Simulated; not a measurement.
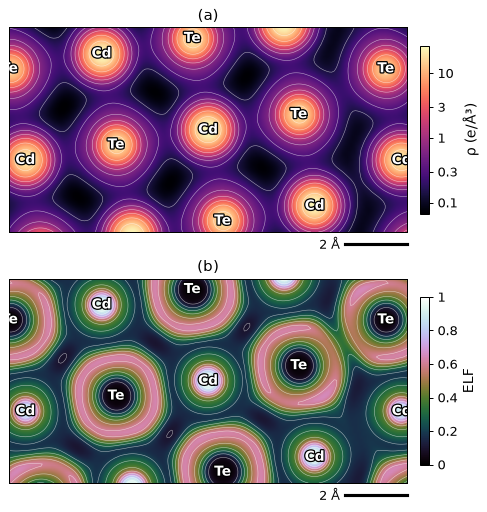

*CdTe. (a) valence charge density (pseudo); (b) electron localisation function on the (11̄0) plane of the conventional cell.*

Space group P-1; a point of a scan over the structure, not its minimum; a structure from a database of computed crystals, not necessarily the ambient phase; not relaxed (largest force 0.4 eV/Å); PAW files of the earlier set (soft_1).

Computed with an electronic-structure code, DFT LDA, scalar-relativistic, plane waves, PAW.

In a PAW calculation such maps are meaningful between the atoms, not at the nuclei.

```xyz
8
Lattice="-2.9645 -2.9646 0.0000 -2.9645 2.9646 0.0000 1.9763 0.4941 -11.8775" Properties=species:S:1:pos:R:3 pbc="T T T"
Cd   -1.9763   -1.2373  -10.3929
Cd   -1.9763   -1.2372   -4.4541
Cd   -1.9763    1.7313   -1.4847
Cd   -1.9763    1.7313   -7.4235
Te   -1.9763    1.7279  -10.3929
Te   -1.9763    1.7279   -4.4541
Te   -1.9763   -1.2338   -1.4847
Te   -1.9763   -1.2338   -7.4235
```

### Describe what can be read from this map.

The section cuts through Cd and Te sites. Cd–Te (2.96 Å): the density is about 0.26 e/Å³ at the midpoint; the ELF is about 0.40 at the midpoint and 0.20 at its lowest between the atoms. Te–Te (3.17 Å): ρ is about 0.22 e/Å³ halfway; the ELF is about 0.35 at the midpoint. Between the atoms the lowest density in this plane is 0.07 e/Å³. The features right at Cd lie inside the PAW spheres, where the map follows smoothed inner orbitals and isn't to be read closely.

### Does the calculation give a band gap?

It is gapless in this calculation (a metal or semimetal).

The LDA single point behind this (8 atoms in its input) took 17 s of wall time on 4 threads of AMD EPYC 9B45 (Zen 5), with a peak memory of 2 GiB. Launch command: `dft run input.yaml --threads 4 --pin off --max-ram 8192MiB --backend cpu --events-out ev --progress --plain --runs-dir out`. The host was shared, so the time is rough. The program was a development build.
